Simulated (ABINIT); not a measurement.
# Vibrational spectrum of crystalline Hf

Hf, cubic, space group Fm3̄m (No. 225), with a = 4.357 Å. The plot shows phonons computed with LDA in ABINIT by density-functional perturbation theory on 4 × 4 × 4 wavevectors (a plane-wave cutoff of 490 eV and 12 × 12 × 12 k-points), at the computed lattice constants.

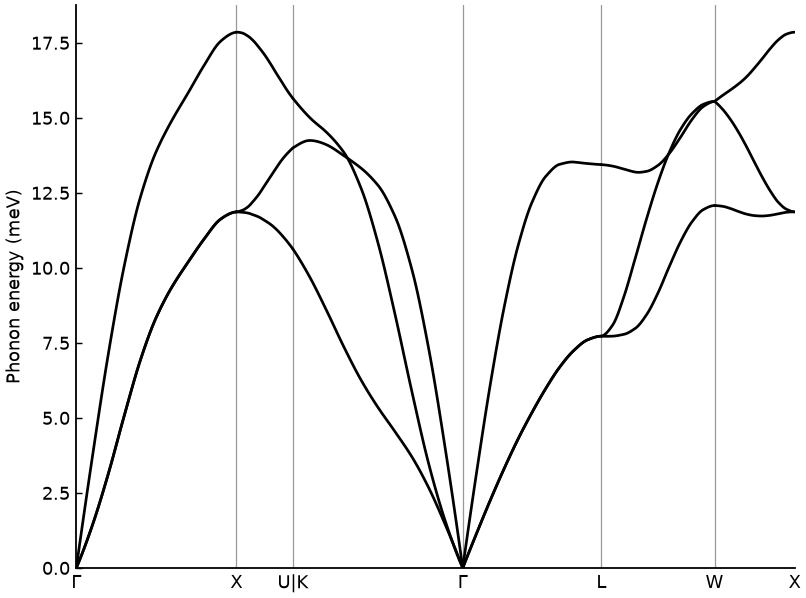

**What is the highest frequency on the path, in meV and in THz?** 17.9 meV, which is 4.32 THz.

**Which of the acoustic branches coincide along a line from Γ?** Along Γ–X, for example, the two lowest branches coincide: they are the transverse acoustic pair, which reaches 11.9 meV at X.

**How many atoms does the primitive cell hold, judging by the number of branches?** One: there are 3 branches, three for each atom.

This is not the usual form of Hf, which has the space group P6₃/mmc.

Measured cost of this study's runs, whether or not they are used above (ABINIT, LDA, Hf, 1 atom, k-mesh 12×12×12, cutoff 18 Ha), on shared hosts:

| run | q-mesh | hardware | wall time |
| --- | --- | --- | --- |
| single point | – | 4 MPI ranks of Arm Neoverse V1 | 7.2 s |
| phonons by linear response | 4×4×4 | 4 MPI ranks of Arm Neoverse V1 | 29 min |
| phonon dispersion | 4×4×4 | 1 thread of Arm Neoverse V1 | 0.51 s |

Each time is that of one step. Some steps read the files of earlier runs, which need not all be listed here.
